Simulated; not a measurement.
# Zn2N: one candidate of a structure search, part 2 of 3

Aim: relax a trial structure of Zn2N and see where it ends.

DFT PBE, scalar-relativistic, plane waves, PAW. Earlier steps stand in the parts before.

## 4. A loose first relaxation

The input, input.yaml:

```yaml
crystal:
  lattice:
    - [2.313771, 0.0, 0.0]
    - [-1.1568855, 2.00378446, 0.0]
    - [0.0, 0.0, 11.38876527]
  atoms:
    - { symbol: Zn, position: [0.33333333, 0.66666667, 0.89785546] }
    - { symbol: Zn, position: [0.33333333, 0.66666667, 0.10214454] }
    - { symbol: "N", position: [0.0, 0.0, 0.0] }
basis:
  ecutwfc: 420
kpoints:
  mp_grid: { grid: [12, 12, 2] }
hamiltonian:
  xc: pbe
scf:
  occupations: { method: gaussian, width: 0.1 }
  lower_state_search: "off"
output:
  forces: true
  stress: true
  eigenvalues: true
relax:
  adjacent_minimum: "off"
  f_tol: 0.04
  max_steps: 70
  cell: { stress_tol: 0.4 }
```

Launch:

```sh
$ dft run input.yaml --threads 1 --pin off --max-ram 2048MiB --backend cpu --events-out ev --progress --plain --runs-dir out
```

What it wrote:

```text
Warning: RAYON_NUM_THREADS=1 ignored (pool sized by the plan → 1); use --threads N
Engine: dft, aarch64-unknown-linux-gnu
Pseudopotentials: kind: paw
Pseudopotential: Zn, paw, valence charge 12, recommended cutoff 420 eV (normal), Zn.paw
Pseudopotential: N, paw, valence charge 5, recommended cutoff 420 eV (normal), N.paw
Functional definition: PBE
  parameter kappa = 0.804
  parameter beta = 0.06672455060314922
  exchange = pbe_x(kappa = kappa, mu = beta*pi^2/3)
  correlation = pbe_c(beta = beta)
Crystal: 3 atoms, lattice volume = 52.802 Å³
Basis set: ecut = 420 eV, 1023 PW (Γ), exchange–correlation on 32×32×160 points (8 copies of the dense FFT grid, shifted against one another)
Bands: 19, of which v1, the nominal top of the filled ones, is band 15 counted from 1 (14 counted from 0)
Symmetry: 12 space group operations
Space group: P-6m2 (ITA 187), of the structure as read, at distance tolerance 3.8e-5 Å
k-points: 38 of 288 (time reversal used)
Non-local potential: Zn, projectors of the file, l = 0: 2, l = 1: 2, l = 2: 3, l = 3: 1
Non-local potential: N, projectors of the file, l = 0: 2, l = 1: 2, l = 2: 1
PAW form: soft (Blöchl's): semilocal exchange-correlation on the pseudo side does not see the compensation charge
PAW one-centre angular grid: Zn, 590 points (default); XC on 64 Gauss nodes
PAW one-centre angular grid: N, 110 points (default); XC on 64 Gauss nodes
Initial density: superposition of atomic densities (neutral atoms: chi_scale 0, normalization atom), corrected by the library's trained network
Initial wavefunctions: pseudopotential atomic-orbital guess
Functional: x = pbe(κ = 0.804, μ = 0.2195149727645171), c = pbe(β = 0.06672455060314922)
SCF iter   1: F=—  HF=-7012.633824 eV  |F-HF|=—  |Δ(HF+E_count)|=         —  Δρ=1.50e-2  dr2=3.35e-1  ethr=1.77e-3  ⟨swp⟩=8.6  Hψ=5000  notcnv=0
preconditioner: auto → LDOS  [insulator: Δε(μ)=0.211 eV  Ē_g=14.399 eV  σ=0.100 eV  W_gap=0.69  n_scr=8 (ndim 8)  ℏωp=27.5 eV  f_vac=0.487  D(μ)=1.58/eV (n_scr^D=8)  ε∞_Penn≈4.7  β→1.0]
SCF iter   2: F=—  HF=-7012.607278 eV  |F-HF|=—  |Δ(HF+E_count)|=   2.65e-2  Δρ=1.00e-2  dr2=8.81e-2  ethr=1.15e-3  ⟨swp⟩=4.0  Hψ=1796  notcnv=0  defer=18
SCF iter   3: F=—  HF=-7012.596917 eV  |F-HF|=—  |Δ(HF+E_count)|=   1.04e-2  Δρ=4.96e-3  dr2=2.45e-2  ethr=3.04e-4  ⟨swp⟩=3.7  Hψ=1844  notcnv=0  defer=18
SCF iter   4: F=—  HF=-7012.595015 eV  |F-HF|=—  |Δ(HF+E_count)|=   1.90e-3  Δρ=3.03e-3  dr2=5.08e-3  ethr=8.44e-5  ⟨swp⟩=2.2  Hψ=1377  notcnv=0  defer=18
SCF iter   5: F=—  HF=-7012.593909 eV  |F-HF|=—  |Δ(HF+E_count)|=   1.11e-3  Δρ=8.53e-4  dr2=2.18e-4  ethr=1.75e-5  ⟨swp⟩=2.8  Hψ=1435  notcnv=0  defer=18
SCF iter   6: F=—  HF=-7012.594000 eV  |F-HF|=—  |Δ(HF+E_count)|=   9.06e-5  Δρ=2.56e-4  dr2=2.90e-5  ethr=7.52e-7  ⟨swp⟩=2.2  Hψ=1418  notcnv=0  defer=18
SCF iter   7: F=—  HF=-7012.593948 eV  |F-HF|=—  |Δ(HF+E_count)|=   5.15e-5  Δρ=3.35e-5  dr2=8.60e-7  ethr=9.99e-8  ⟨swp⟩=2.4  Hψ=1474  notcnv=0  defer=18
iter 8 did not close the SCF: its close was put off until two iterations running show no level that it waits for move by more than its bar (scf_convergence_deferred on its scf_iter line)
SCF iter   8: F=-7012.593949 eV  HF=-7012.593949 eV  |F-HF|=4.23e-8  |Δ(HF+E_count)|=   7.16e-7  Δρ=7.27e-6  dr2=5.36e-8  ethr=3.45e-10  ⟨swp⟩=11.5  Hψ=5812  notcnv=0
iter 9 did not close the SCF: its close was put off until two iterations running show no level that it waits for move by more than its bar (scf_convergence_deferred on its scf_iter line)
SCF iter   9: F=-7012.593949 eV  HF=-7012.593949 eV  |F-HF|=9.09e-10  |Δ(HF+E_count)|=   5.45e-9  Δρ=1.05e-6  dr2=1.40e-9  ethr=1.85e-10  ⟨swp⟩=5.4  Hψ=3899  notcnv=0
SCF iter  10: F=-7012.593949 eV  HF=-7012.593949 eV  |F-HF|=2.00e-11  |Δ(HF+E_count)|=  1.36e-11  Δρ=1.42e-7  dr2=1.13e-11  ethr=4.83e-12  ⟨swp⟩=3.2  Hψ=2367  notcnv=0
SCF 1 converged in 10 iterations: F = -7012.593949 eV  dr2 = 1.13e-11
relax step   1: F+E_penalty+E_count = -7012.59394873 eV  Δ(F+E_penalty+E_count) = +0.000e0 eV  max|allowed force component| = 1.018e1 eV/Å  Δτ_max = 0.0000 Å  P = +88.724 GPa  Ω = 52.802 Å³  (10 SCF iters, dr2 threshold 1.00e-7 eV, accepted)
[... from here on, the SCF cycles and remarks between the steps are left out ...]
relax step   2: F+E_penalty+E_count = -7015.94269557 eV  Δ(F+E_penalty+E_count) = -3.349e0 eV  max|allowed force component| = 5.759e0 eV/Å  Δτ_max = 0.0479 Å  P = +49.844 GPa  Ω = 58.522 Å³  energy of the carried Pulay correction = -1.198e-2 eV  (8 SCF iters, dr2 threshold 3.00e-7 eV, accepted)
relax step   3: F+E_penalty+E_count = -7017.96189810 eV  Δ(F+E_penalty+E_count) = -2.019e0 eV  max|allowed force component| = 2.450e0 eV/Å  Δτ_max = 0.0561 Å  P = +23.250 GPa  Ω = 65.152 Å³  energy of the carried Pulay correction = -2.443e-2 eV  (8 SCF iters, dr2 threshold 3.00e-7 eV, accepted)
relax step   4: F+E_penalty+E_count = -7018.78493071 eV  Δ(F+E_penalty+E_count) = -8.230e-1 eV  max|allowed force component| = 6.501e-1 eV/Å  Δτ_max = 0.0355 Å  P = +8.029 GPa  Ω = 71.904 Å³  energy of the carried Pulay correction = -3.576e-2 eV  (7 SCF iters, dr2 threshold 3.00e-7 eV, accepted)
relax step   5: F+E_penalty+E_count = -7018.98701713 eV  Δ(F+E_penalty+E_count) = -2.021e-1 eV  max|allowed force component| = 1.039e-1 eV/Å  Δτ_max = 0.0467 Å  P = +1.311 GPa  Ω = 74.425 Å³  energy of the carried Pulay correction = -3.969e-2 eV  (7 SCF iters, dr2 threshold 3.00e-7 eV, accepted)
relax step   6: F+E_penalty+E_count = -7019.04746763 eV  Δ(F+E_penalty+E_count) = -6.045e-2 eV  max|allowed force component| = 3.141e-1 eV/Å  Δτ_max = 0.0495 Å  P = -0.681 GPa  Ω = 73.145 Å³  energy of the carried Pulay correction = -3.771e-2 eV  (10 SCF iters, dr2 threshold 3.00e-7 eV, accepted)
relax step   7: F+E_penalty+E_count = -7019.09433112 eV  Δ(F+E_penalty+E_count) = -4.686e-2 eV  max|allowed force component| = 1.916e-1 eV/Å  Δτ_max = 0.0322 Å  P = -1.070 GPa  Ω = 71.088 Å³  energy of the carried Pulay correction = -3.445e-2 eV  (9 SCF iters, dr2 threshold 3.00e-7 eV, accepted)
relax step   8: F+E_penalty+E_count = -7019.12261444 eV  Δ(F+E_penalty+E_count) = -2.828e-2 eV  max|allowed force component| = 1.050e-1 eV/Å  Δτ_max = 0.0707 Å  P = -0.562 GPa  Ω = 67.402 Å³  energy of the carried Pulay correction = -2.834e-2 eV  (7 SCF iters, dr2 threshold 3.00e-7 eV, accepted)
relax step   9: F+E_penalty+E_count = -7019.14470590 eV  Δ(F+E_penalty+E_count) = -2.209e-2 eV  max|allowed force component| = 4.178e-2 eV/Å  Δτ_max = 0.0847 Å  P = -0.044 GPa  Ω = 63.557 Å³  energy of the carried Pulay correction = -2.156e-2 eV  (7 SCF iters, dr2 threshold 3.00e-7 eV, accepted)
relax step  10: F+E_penalty+E_count = -7019.16153796 eV  Δ(F+E_penalty+E_count) = -1.683e-2 eV  max|allowed force component| = 8.674e-2 eV/Å  Δτ_max = 0.0727 Å  P = -0.056 GPa  Ω = 60.424 Å³  energy of the carried Pulay correction = -1.570e-2 eV  (8 SCF iters, dr2 threshold 3.00e-7 eV, accepted)
relax step  11: F+E_penalty+E_count = -7019.18211021 eV  Δ(F+E_penalty+E_count) = -2.057e-2 eV  max|allowed force component| = 1.931e-1 eV/Å  Δτ_max = 0.1010 Å  P = +0.763 GPa  Ω = 56.555 Å³  energy of the carried Pulay correction = -8.002e-3 eV  (10 SCF iters, dr2 threshold 3.00e-7 eV, accepted)
relax step  12: F+E_penalty+E_count = -7019.21417038 eV  Δ(F+E_penalty+E_count) = -3.206e-2 eV  max|allowed force component| = 3.231e-1 eV/Å  Δτ_max = 0.1125 Å  P = +0.786 GPa  Ω = 53.047 Å³  energy of the carried Pulay correction = -5.396e-4 eV  (8 SCF iters, dr2 threshold 3.00e-7 eV, accepted)
relax step  13: F+E_penalty+E_count = -7019.25816554 eV  Δ(F+E_penalty+E_count) = -4.400e-2 eV  max|allowed force component| = 6.120e-1 eV/Å  Δτ_max = 0.1264 Å  P = +1.743 GPa  Ω = 49.253 Å³  energy of the carried Pulay correction = +8.107e-3 eV  (8 SCF iters, dr2 threshold 3.00e-7 eV, accepted)
relax step  14: F+E_penalty+E_count = -7019.32712271 eV  Δ(F+E_penalty+E_count) = -6.896e-2 eV  max|allowed force component| = 1.781e-1 eV/Å  Δτ_max = 0.1948 Å  P = -3.110 GPa  Ω = 47.265 Å³  energy of the carried Pulay correction = +1.290e-2 eV  (7 SCF iters, dr2 threshold 3.00e-7 eV, accepted)
relax step  15: F+E_penalty+E_count = -7019.42337249 eV  Δ(F+E_penalty+E_count) = -9.625e-2 eV  max|allowed force component| = 5.423e-1 eV/Å  Δτ_max = 0.1163 Å  P = +1.634 GPa  Ω = 43.035 Å³  energy of the carried Pulay correction = +2.377e-2 eV  (8 SCF iters, dr2 threshold 3.00e-7 eV, accepted)
relax step  16: F+E_penalty+E_count = -7019.58563236 eV  Δ(F+E_penalty+E_count) = -1.623e-1 eV  max|allowed force component| = 1.188e0 eV/Å  Δτ_max = 0.1838 Å  P = +4.032 GPa  Ω = 39.354 Å³  energy of the carried Pulay correction = +3.404e-2 eV  (8 SCF iters, dr2 threshold 3.00e-7 eV, accepted)
relax step  17: F+E_penalty+E_count = -7019.69794454 eV  Δ(F+E_penalty+E_count) = -1.123e-1 eV  max|allowed force component| = 1.172e0 eV/Å  Δτ_max = 0.0749 Å  P = +2.293 GPa  Ω = 38.665 Å³  energy of the carried Pulay correction = +3.606e-2 eV  (6 SCF iters, dr2 threshold 3.00e-7 eV, accepted)
relax step  18: F+E_penalty+E_count = -7019.85294967 eV  Δ(F+E_penalty+E_count) = -1.550e-1 eV  max|allowed force component| = 1.088e0 eV/Å  Δτ_max = 0.1265 Å  P = +3.229 GPa  Ω = 36.956 Å³  energy of the carried Pulay correction = +4.119e-2 eV  (7 SCF iters, dr2 threshold 3.00e-7 eV, accepted)
relax step  19: F+E_penalty+E_count = -7019.96287651 eV  Δ(F+E_penalty+E_count) = -1.099e-1 eV  max|allowed force component| = 6.396e-2 eV/Å  Δτ_max = 0.1947 Å  P = +2.668 GPa  Ω = 35.552 Å³  energy of the carried Pulay correction = +4.555e-2 eV  (7 SCF iters, dr2 threshold 3.00e-7 eV, accepted)
relax step  20: F+E_penalty+E_count = -7019.96701961 eV  Δ(F+E_penalty+E_count) = -4.143e-3 eV  max|allowed force component| = 9.174e-3 eV/Å  Δτ_max = 0.0018 Å  P = +0.524 GPa  Ω = 35.967 Å³  energy of the carried Pulay correction = +4.425e-2 eV  (6 SCF iters, dr2 threshold 3.00e-7 eV, accepted)
relax step  21: F+E_penalty+E_count = -7019.96699037 eV  Δ(F+E_penalty+E_count) = +2.924e-5 eV  max|allowed force component| = 1.911e-3 eV/Å  Δτ_max = 0.0036 Å  P = -0.030 GPa  Ω = 36.105 Å³  energy of the carried Pulay correction = +4.381e-2 eV  (6 SCF iters, dr2 threshold 3.00e-7 eV, accepted)
relax step  22: F+E_penalty+E_count = -7020.29955482 eV  Δ(F+E_penalty+E_count) = -3.326e-1 eV  max|allowed force component| = 4.956e-2 eV/Å  Δτ_max = 0.0000 Å  P = +9.099 GPa  Ω = 36.105 Å³  stress off target by 1.40e1 GPa  SCF on the basis re-selected at this cell (its energy is not comparable with the rows above)  (8 SCF iters)
relax step  23: F+E_penalty+E_count = -7020.48859269 eV  Δ(F+E_penalty+E_count) = -1.890e-1 eV  max|allowed force component| = 1.061e-1 eV/Å  Δτ_max = 0.0640 Å  P = +5.244 GPa  Ω = 37.972 Å³  energy of the carried Pulay correction = -4.986e-3 eV  (7 SCF iters, dr2 threshold 3.00e-7 eV, accepted)
relax step  24: F+E_penalty+E_count = -7020.54450353 eV  Δ(F+E_penalty+E_count) = -5.591e-2 eV  max|allowed force component| = 2.315e-1 eV/Å  Δτ_max = 0.0355 Å  P = +1.911 GPa  Ω = 39.731 Å³  energy of the carried Pulay correction = -9.466e-3 eV  (6 SCF iters, dr2 threshold 3.00e-7 eV, accepted)
relax step  25: F+E_penalty+E_count = -7020.55513146 eV  Δ(F+E_penalty+E_count) = -1.063e-2 eV  max|allowed force component| = 1.175e-1 eV/Å  Δτ_max = 0.0250 Å  P = -0.337 GPa  Ω = 40.156 Å³  energy of the carried Pulay correction = -1.051e-2 eV  (6 SCF iters, dr2 threshold 3.00e-7 eV, accepted)
relax step  26: F+E_penalty+E_count = -7020.55650178 eV  Δ(F+E_penalty+E_count) = -1.370e-3 eV  max|allowed force component| = 1.055e-2 eV/Å  Δτ_max = 0.0108 Å  P = -0.012 GPa  Ω = 40.154 Å³  energy of the carried Pulay correction = -1.050e-2 eV  (6 SCF iters, dr2 threshold 3.00e-7 eV, accepted)
relax step  27: F+E_penalty+E_count = -7020.58018789 eV  Δ(F+E_penalty+E_count) = -2.369e-2 eV  max|allowed force component| = 2.138e-2 eV/Å  Δτ_max = 0.0000 Å  P = +0.614 GPa  Ω = 40.154 Å³  stress off target by 8.17e-1 GPa  SCF on the basis re-selected at this cell (its energy is not comparable with the rows above)  (6 SCF iters)
relax step  28: F+E_penalty+E_count = -7020.58029425 eV  Δ(F+E_penalty+E_count) = -1.064e-4 eV  max|allowed force component| = 3.378e-4 eV/Å  Δτ_max = 0.0062 Å  P = +0.066 GPa  Ω = 40.436 Å³  energy of the carried Pulay correction = -6.971e-4 eV  (6 SCF iters, dr2 threshold 3.00e-7 eV, accepted)
relax step  29: F+E_penalty+E_count = -7020.58097020 eV  Δ(F+E_penalty+E_count) = -6.759e-4 eV  max|allowed force component| = 2.259e-4 eV/Å  Δτ_max = 0.0000 Å  P = +0.061 GPa  Ω = 40.436 Å³  stress off target by 8.32e-2 GPa  SCF on the basis re-selected at this cell (its energy is not comparable with the rows above)  (6 SCF iters)
basis re-selected at this cell: Δ(F+E_penalty+E_count) = -6.759e-4 eV, ΔP = -0.004 GPa vs the last step (what re-selecting the basis moved, of the pressure what is left beyond the Pulay correction that the steps carried, after the strain that the cell walked since its last selection, with what the two solves' SCF thresholds leave and, on support functions, any second-order correction that the steps lacked; it is no measure of the basis error at this ecutwfc). This SCF's stress stands 8.32e-2 GPa from its target on what of the cell is left free (relax.cell.stress_tol is 4.00e-1 GPa) and its largest allowed force component is 2.26e-4 eV/Å (relax.f_tol is 4.00e-2 eV/Å): within both
SCF converged after 6 iterations
Free energy (F): -7020.580970 eV
Harris-Foulkes:  -7020.580970 eV  (|F-HF|=9.09e-12)
Internal energy: -7020.571598 eV  (E = F + TS)
E sigma→0 (E₀):  -7020.576284 eV
Entropy (-TS):   -0.009373 eV (-3.124 meV/atom)
Fermi energy:    8.590624 eV
--- Per-component energies (eV) ---
  E_band       = 75.104779
  E_kinetic    = 388.377169
  E_local      = -3541.518015  (includes V_loc(G=0)·N_el)
  E_nonlocal   = 1272.976289
  E_hartree    = 1471.715428
  E_xc         = -333.304121
  E_vxc        = -178.776307  (∫ρ·V_xc dr)
  E_paw        = -3780.784895  (= ΣΔE_a)
  E_vpaw       = -809.384695  (= ΣTr[D̂ρ^β])
  E_aug_tail   = -0.000636  (compensation charges beyond the density's cutoff)
  E_ewald      = -2498.032816
  E_smearing   = -0.009373  (= −TS)
  E_closure    = 0.000000  (closes the sum)
  Σ components = -7020.580970   (vs F -7020.580970, Δ=0.00e0)
--- Forces (eV/Å), atoms counted from 1 ---
  atom   1  Zn    -0.00000000     0.00000000     0.00022592
  atom   2  Zn    -0.00000000     0.00000000    -0.00022592
  atom   3  N      0.00000000    -0.00000000     0.00000000
  max |Σ_I F_I| component: 1.39e-17 eV/Å
--- Stress (GPa, compression-positive) ---
        0.083222      -0.000000       0.000000
       -0.000000       0.083222       0.000000
        0.000000       0.000000       0.017533
  P = ⅓ Tr σ = 0.0613 GPa (0.613 kbar)
--- Band table (eV; the first three rows and the last of 38) ---
  k-point 0: bands = ["-6.3084", "1.3281", "1.6417", "1.7503", "1.7503", "2.1547", "2.1547", "2.3818", "2.3818", "2.7923", "2.7923", "4.0506", "5.2178", "8.7438", "8.7438", "13.3159", "14.4821", "19.7064", "19.7064"]
  k-point 1: bands = ["-6.2085", "1.0942", "1.9043", "1.9043", "1.9054", "2.3080", "2.3097", "2.3097", "2.3448", "2.3448", "2.4680", "2.4680", "8.8050", "8.8050", "8.8897", "9.9938", "17.0567", "20.8670", "21.2698"]
  k-point 2: bands = ["-6.2338", "1.3060", "1.7019", "1.7162", "1.7479", "2.1343", "2.1727", "2.3780", "2.4010", "2.7834", "2.7907", "4.2322", "5.2555", "8.3157", "8.6624", "13.7536", "14.4723", "18.7803", "19.6864"]
  k-point 37: bands = ["-4.7803", "1.3988", "1.8108", "1.9648", "2.1963", "2.2272", "2.2658", "2.3870", "2.3976", "2.4695", "3.1608", "3.8772", "5.9857", "6.3641", "8.3028", "10.7627", "14.6787", "16.3713", "16.9755"]
--- Relaxed structure (26 steps of the walk, 26 accepted, 3 SCFs on fresh bases) ---
  F+E_penalty+E_count = -7020.58097020 eV   max|allowed force component| = 2.259e-4 eV/Å   (the final SCF, on the basis selected at the relaxed cell)
  cell:  # Å, volume = 40.4361 Å³
    - [3.112467482501719, -6.493329559385248e-33, 0.0]
    - [-1.5562337412508596, 2.695475908299486, 0.0]
    - [0.0, 0.0, 4.819798465982862]
  atoms:
    - { symbol: Zn, position: [0.33333333333333354, 0.6666666666666669, 0.7544266142013681] }
    - { symbol: Zn, position: [0.33333333333333354, 0.6666666666666669, 0.2455733857986321] }
    - { symbol: N, position: [3.7007434429898743e-17, 3.289549685743081e-17, 0.0] }
```

It took 2.8 min on 1 thread of Arm Neoverse V1, shared host; peak memory 0.35 GiB.

Relaxation path:

| step | energy from step 1 (eV/cell) | largest force component (eV/Å) | pressure (GPa) | volume (Å³) |
| --- | --- | --- | --- | --- |
| 1 | 0.0000 | 10.1834 | 88.72 | 52.80 |
| 2 | -3.3487 | 5.7589 | 49.84 | 58.52 |
| 3 | -5.3679 | 2.4504 | 23.25 | 65.15 |
| 4 | -6.1910 | 0.6501 | 8.03 | 71.90 |
| 5 | -6.3931 | 0.1039 | 1.31 | 74.42 |
| 6 | -6.4535 | 0.3141 | -0.68 | 73.14 |
| 7 | -6.5004 | 0.1916 | -1.07 | 71.09 |
| 8 | -6.5287 | 0.1050 | -0.56 | 67.40 |
| 9 | -6.5508 | 0.0418 | -0.04 | 63.56 |
| 10 | -6.5676 | 0.0867 | -0.06 | 60.42 |
| 11 | -6.5882 | 0.1931 | 0.76 | 56.55 |
| 12 | -6.6202 | 0.3231 | 0.79 | 53.05 |
| 13 | -6.6642 | 0.6120 | 1.74 | 49.25 |
| 14 | -6.7332 | 0.1781 | -3.11 | 47.27 |
| 15 | -6.8294 | 0.5423 | 1.63 | 43.04 |
| 16 | -6.9917 | 1.1881 | 4.03 | 39.35 |
| 17 | -7.1040 | 1.1723 | 2.29 | 38.66 |
| 18 | -7.2590 | 1.0877 | 3.23 | 36.96 |
| 19 | -7.3689 | 0.0640 | 2.67 | 35.55 |
| 20 | -7.3731 | 0.0092 | 0.52 | 35.97 |
| 21 | -7.3730 | 0.0019 | -0.03 | 36.11 |
| 22 | -7.7056 | 0.0496 | 9.10 | 36.11 |
| 23 | -7.8946 | 0.1061 | 5.24 | 37.97 |
| 24 | -7.9506 | 0.2315 | 1.91 | 39.73 |
| 25 | -7.9612 | 0.1175 | -0.34 | 40.16 |
| 26 | -7.9626 | 0.0105 | -0.01 | 40.15 |
| 27 | -7.9862 | 0.0214 | 0.61 | 40.15 |
| 28 | -7.9863 | 0.0003 | 0.07 | 40.44 |
| 29 | -7.9870 | 0.0002 | 0.06 | 40.44 |

Step 1 is the start. Steps 22, 27, 29 each repeat the geometry before them on a plane-wave basis chosen anew, so the energy can jump there without any move.

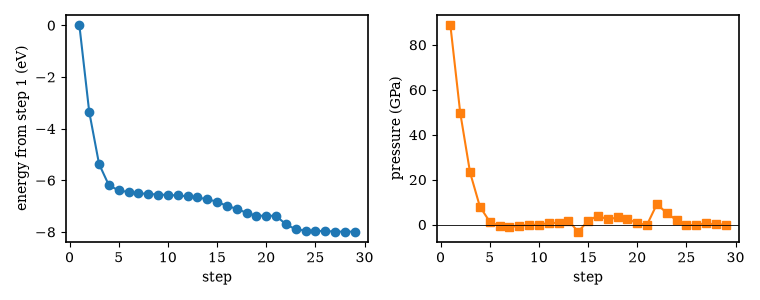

Energy and pressure along the relaxation.

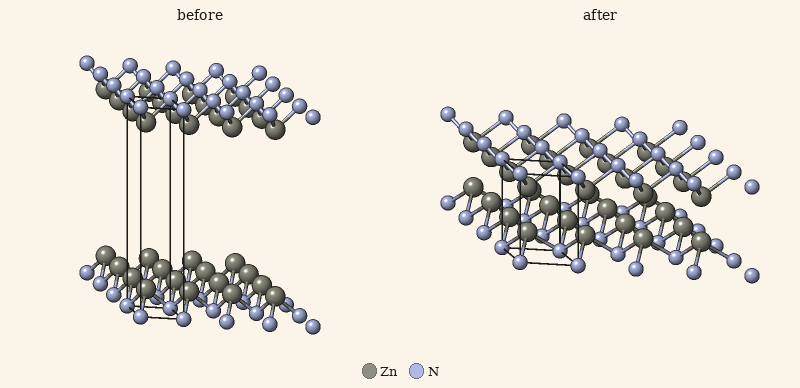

The structure before (left) and after (right) the relaxation, drawn at the same scale.

|  | before | after | change |
| --- | --- | --- | --- |
| a (Å) | 2.314 | 3.112 | +34.5 % |
| b (Å) | 2.314 | 3.112 | +34.5 % |
| c (Å) | 11.389 | 4.820 | -57.7 % |
| volume (Å³/atom) | 17.60 | 13.48 | -23.4 % |
| shortest distance (Å) | 1.771 | 2.152 | +21.5 % |
| space group (0.01 Å) | P-6m2 | P-6m2 | same |

Forces and stress were held to the start's 12 operations: a distortion of lower symmetry was not tested.

## 5. Another rough relaxation

The end of the coarse run is made exact in the group found at a tolerance of 0.06 Å and reduced to its primitive cell.

The input, input.yaml:

```yaml
crystal:
  lattice:
    - [3.1124674825, 0.0, 0.0]
    - [-1.5562337413, 2.6954759083, 0.0]
    - [0.0, 0.0, 4.819798466]
  atoms:
    - { symbol: Zn, position: [0.3333333333, 0.6666666667, 0.7544266142] }
    - { symbol: Zn, position: [0.3333333333, 0.6666666667, 0.2455733858] }
    - { symbol: "N", position: [0.0, 0.0, 0.0] }
basis:
  ecutwfc: 420
kpoints:
  mp_grid: { grid: [6, 6, 4] }
hamiltonian:
  xc: pbe
scf:
  occupations: { method: gaussian, width: 0.1 }
  lower_state_search: "off"
output:
  forces: true
  stress: true
  eigenvalues: true
relax:
  adjacent_minimum: "off"
  f_tol: 0.04
  max_steps: 70
  cell: { stress_tol: 0.4 }
```

Launch:

```sh
$ dft run input.yaml --threads 1 --pin off --max-ram 2048MiB --backend cpu --events-out ev --progress --plain --runs-dir out
```

What it wrote, cut to the lines that bear on the results:

```text
[...]
relax step   5: F+E_penalty+E_count = -7020.44280942 eV  Δ(F+E_penalty+E_count) = +6.199e-4 eV  max|allowed force component| = 1.482e-2 eV/Å  Δτ_max = 0.0000 Å  P = +0.048 GPa  Ω = 40.087 Å³  stress off target by 1.40e-1 GPa  SCF on the basis re-selected at this cell (its energy is not [...]
SCF converged after 6 iterations
Free energy (F): -7020.442809 eV
[...]
E sigma→0 (E₀):  -7020.432775 eV
[...]
  cell:  # Å, volume = 40.0867 Å³
    - [3.0643859264408344, 2.842151348167744e-11, 0.0]
    - [-1.532192963245031, 2.653836059283064, 0.0]
    - [0.0, 0.0, 4.929273354788821]
  atoms:
    - { symbol: Zn, position: [0.3333333333333333, 0.6666666666666665, 0.7537285165196581] }
    - { symbol: Zn, position: [0.3333333333333333, 0.6666666666666665, 0.2462714834803419] }
    - { symbol: N, position: [3.0814879110195774e-33, -2.878355989888597e-17, 2.999301541018705e-20] }
```

Run time: 10 s. Hardware: 1 thread of Arm Neoverse V1, shared host; peak memory 0.31 GiB.

(Continued in part 3 of 3.)
